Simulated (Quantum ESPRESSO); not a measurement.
# SnO₂: electron bands

A slab with the composition SnO₂, 12.6 Å thick; a = 3.187 Å and b = 6.701 Å in the plane. These bands were taken from an LDA calculation by Quantum ESPRESSO (a plane-wave cutoff of 544 eV and 10 × 4 × 1 k-points). Dots are the computed points. Zero is the top of the valence band.

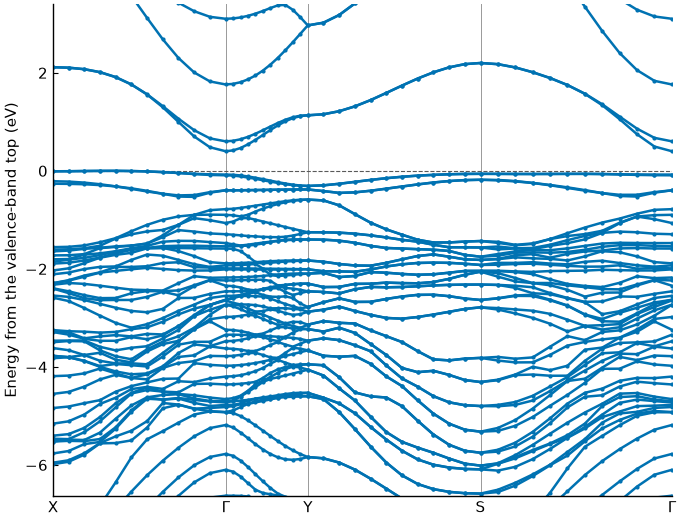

Along this path the valence-band top lies between X and Γ (about 36 % of the way from X) and the conduction-band bottom at Γ. The gap between them is 0.40 eV and indirect; the smallest vertical gap is 0.48 eV, at Γ. Spin–orbit coupling is left out.

```
point  highest filled (eV)  lowest empty (eV)  difference (eV)
    X                −0.01               2.11             2.12
    Γ                −0.08               0.40             0.48
    Y                −0.31               1.13             1.44
    S                −0.06               2.20             2.26
```

Wall times in the study that this comes from, which may hold more runs than are used here (Quantum ESPRESSO's pw.x, LDA, SnO2, 24 atoms, cutoff 544.2 eV), all on 8 MPI ranks of Intel Xeon at 2.70GHz, shared host:

| run | k-mesh | wall time |
| --- | --- | --- |
| SCF | 10×4×1 | 6.9 min |
| bands at fixed density | – | 6.3 min |

Each time is that of one step. Some steps read the files of earlier runs, which need not all be listed here.

[This study's Quantum ESPRESSO runs used version 7.5.]
